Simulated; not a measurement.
# Density of states of GaS

GaS (space group P6₃/mmc, No. 194), a = 3.585 Å and c = 15.500 Å. Computed with PBEsol (a plane-wave cutoff of 420 eV and 6 × 6 × 2 k-points); the density of states was taken on 12 × 12 × 4 k-points. The curves are smoothed (Gaussian, σ = 0.1 eV). Zero is the top of the valence band.

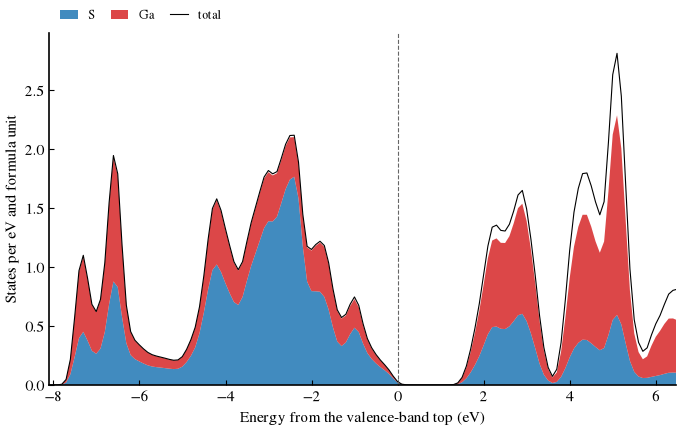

The uppermost 1 eV of the filled states is mainly S 3p (68 %) with Ga 4p (21 %). A gap of 1.5 eV follows; the lowest empty states (up to 1.5 eV above the edge) are a mix of Ga 4p (31 %), S 3p (30 %) and Ga 4s (25 %). The highest peak of filled states in the plot, at about −2.4 eV, is mainly S 3p (81 %) with Ga 4p (14 %). The upper valence band spans 7.5 eV and holds 7 electrons per formula unit.

PBEsol as a rule gives too small a gap.

Cost of the run (SCF, bands and DOS, PBEsol, GaS, 8 atoms, k-mesh 6×6×2, cutoff 420 eV, dense mesh 12×12×4): 13 s of wall time on 4 threads of Intel Xeon at 2.60GHz (Ice Lake), shared host.
